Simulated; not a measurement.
# TlBr: infrared lines

TlBr, cubic, space group Pm3̄m (No. 221), a = 3.841 Å. Zone-centre modes computed with LDA by linear response (a plane-wave cutoff of 420 eV and 6 × 6 × 6 k-points), at the computed lattice constants. Each line is drawn with a width of 4 cm⁻¹, chosen for the plot; the lines are those of transverse modes, and the longitudinal ones of polar modes lie higher.

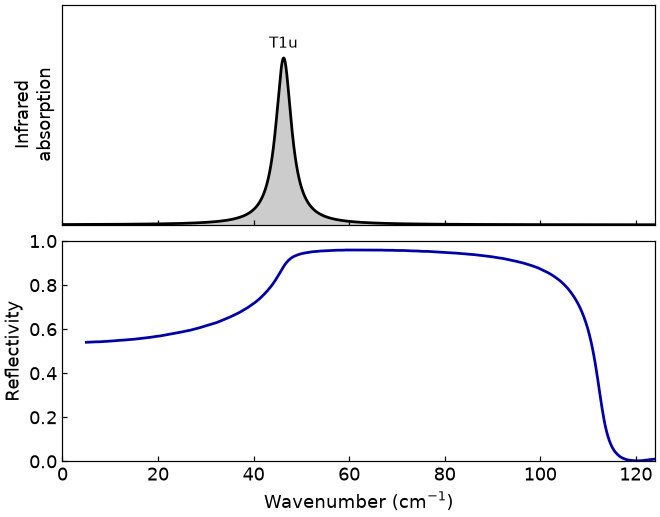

With two atoms in the primitive cell there are 3 optical modes. The two transverse ones lie at 46.3 cm⁻¹; the longitudinal one is lifted by its electric field. So soft a polar mode, at 46 cm⁻¹, depends strongly on volume and functional: the crystal is close to becoming ferroelectric. The vibrations raise the dielectric constant from 7.17 (electrons alone) to 42.5. By the Lyddane–Sachs–Teller relation the longitudinal partner of the single infrared mode then lies at 113 cm⁻¹. More than 80 % of the light is reflected from about 45 to 105 cm⁻¹: the reststrahlen band. The reflectivity treats each mode as an oscillator whose damping is assumed to be 2 % of its frequency.

The lowest polar modes of TlBr at the zone centre depend strongly on volume, functional and k-points, so their values here are no measure of the real ones.

Cost of the run (DFPT phonons, LDA, TlBr, 2 atoms, k-mesh 6×6×6, cutoff 420 eV): 5.8 s of wall time on 4 threads of Arm Neoverse V2, shared host.
